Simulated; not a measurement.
**SrAlSi: density, localisation and related maps**

Input

```
crystal:
  lattice:
    - [4.4398, 0.0, 0.0]
    - [-2.2199, 3.8449795877, 0.0]
    - [0.0, 0.0, 4.4041]
  atoms:
    - { symbol: Sr, position: [0.0, 0.0, 0.0] }
    - { symbol: Al, position: [0.6666666667, 0.3333333333, 0.5] }
    - { symbol: Si, position: [0.3333333333, 0.6666666667, 0.5] }
basis:
  ecutwfc: 420
kpoints:
  mp_grid: { grid: [12, 12, 8] }
hamiltonian:
  xc: pbesol
  pseudopotentials: { kind: paw }
scf:
  occupations: { method: gaussian, width: 0.15 }
output:
  forces: true
  stress: true
  eigenvalues: true
  write_density: true
  write_potential: true
  elf: true
  volumetric_format: npy
```

Command:

```sh
dft run input.yaml --threads 1 --pin off --max-ram 2048MiB --backend cpu --events-out ev --progress --plain --runs-dir out
```

Below, planes, directions and counts refer to the conventional cell (a = 4.44 Å, b = 4.44 Å, c = 4.40 Å, α = 90.00°, β = 90.00°, γ = 120.00°).

Space group P-6m2; a structure from a database of computed crystals, not necessarily the ambient phase; computed pressure about −4 GPa in this cell; computed without spin polarisation.

Computed with an electronic-structure code, DFT PBEsol, scalar-relativistic, plane waves, PAW.

In a PAW calculation such maps are meaningful between the atoms, not at the nuclei.

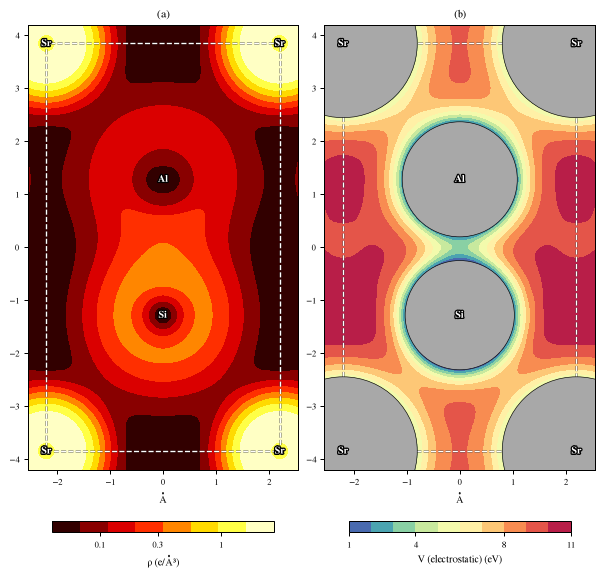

Figure 1. (a) valence electron density; (b) electrostatic potential energy of an electron on the (110) plane of the conventional cell. Grey discs cover the atomic cores in the potential map.

**Describe what can be read from this map.**

Atoms in the plane: Sr, Al and Si. Al–Si (2.56 Å): the density is about 0.35 e/Å³ at the midpoint. Sr–Al (3.38 Å): the density is about 0.09 e/Å³ at the midpoint. Sr–Si (3.38 Å): ρ at the midpoint is about 0.11 e/Å³. Between the atoms the lowest density in this plane is 0.04 e/Å³. Outside the cores the potential energy rises away from the atoms and is highest about 2.1 Å from the nearest atoms; its zero is arbitrary.

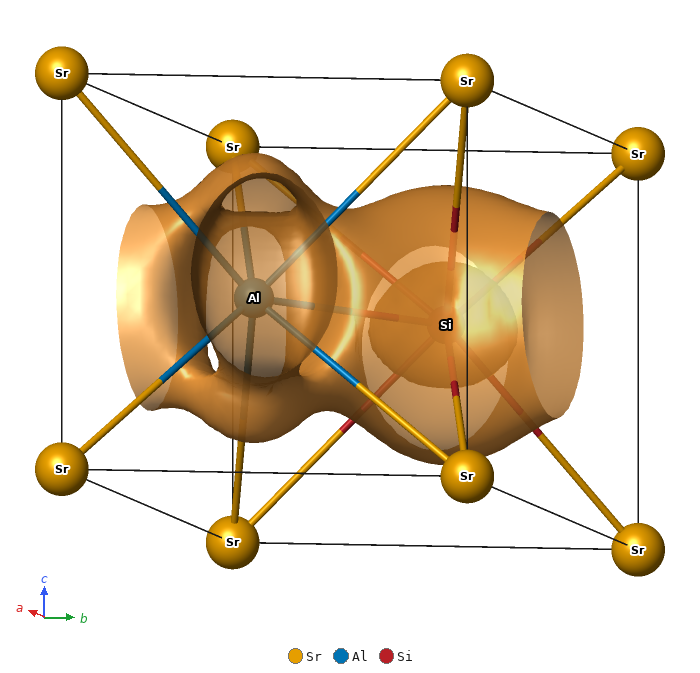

Figure 2. Isosurface of the ELF at 0.65 (orange), seen at an oblique angle. Only the valence region is drawn (cores and ρ < 0.01 e/Å³ removed). Sticks mark near contacts.

**What do the ELF domains correspond to?**

The ELF exceeds this value in sheets that run through the cell in two directions, counted in one cell of 3 atoms. Regions shared between cells count once. Along the contacts the grid gives the following. Al–Si (2.56 Å): the ELF peaks at about 0.85 in the valence shell of Si, 1.1 Å from its nucleus, and is about 0.85 at the midpoint. Sr–Al (3.38 Å): the ELF peaks at about 0.55 in the valence shell of Al, 1.1 Å from its nucleus, and drops to about 0.05 between the two atoms (no localised pair shows between them).

**Does the calculation make it a metal, or give it a gap?**

It is metallic or semimetallic at this level of theory: no gap opens.

Timing: the PBEsol single point behind this (3 atoms in its input) took 25 s (wall time) on one thread of Arm Neoverse N1, with a peak memory of 0.38 GiB. The host was shared with other jobs. The program was a development build.
